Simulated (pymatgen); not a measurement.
# Fe₄CoB₂P: X-ray and neutron lines compared

Fe₄CoB₂P in the tetragonal space group I4/mcm, with a = 5.352 Å and c = 10.464 Å (computed by DFT). The two patterns below are simulations from the same structure, for Fe Kα radiation (1.9373 Å) and neutrons of 1.225 Å (without magnetic scattering). The axis d doesn’t depend on the wavelength, so lines of the same planes stand at the same place.

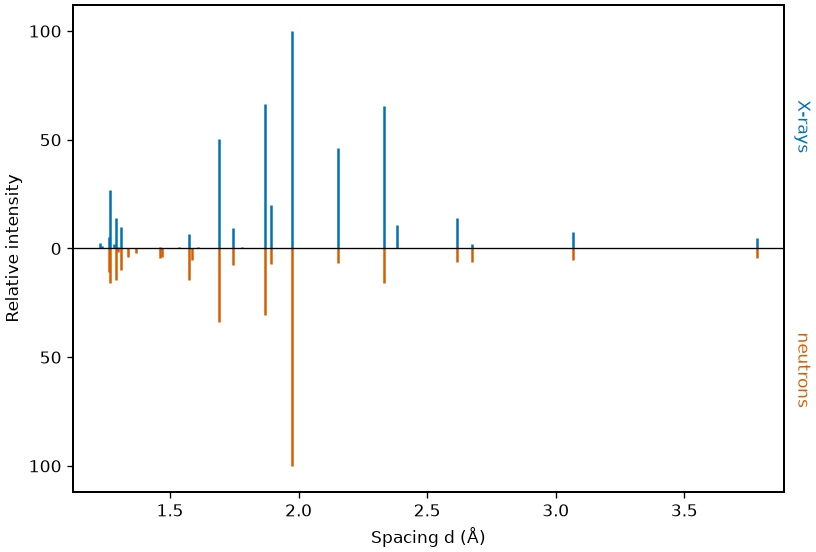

(213), at d = 1.974 Å, is the strongest line with both in the range shown. (211) goes from 66 % with X-rays to 16 % with neutrons. X-rays scatter from electrons, so Co with 27 of them outweighs B with 5, and the atoms' scattering falls off towards small d. Neutrons scatter from nuclei, without such a fall-off, and with scattering lengths that have nothing to do with the number of electrons: 2.5 fm for Co, 9.4 fm for Fe, 5.1 fm for P and 5.3 fm for B. The X-ray pattern was computed with the atoms at rest, the neutron pattern with B factors of 0.9 to 1.2 Å². Both patterns are scaled to their strongest line in the range shown; lines under about 1 % are missing.

Run times and hardware (pymatgen, Fe4CoB2P), all on 1 thread of Arm Neoverse V2, shared host:

| run | wall time |
| --- | --- |
| X-ray powder pattern | 1.4 s |
| neutron powder pattern | 1.2 s |
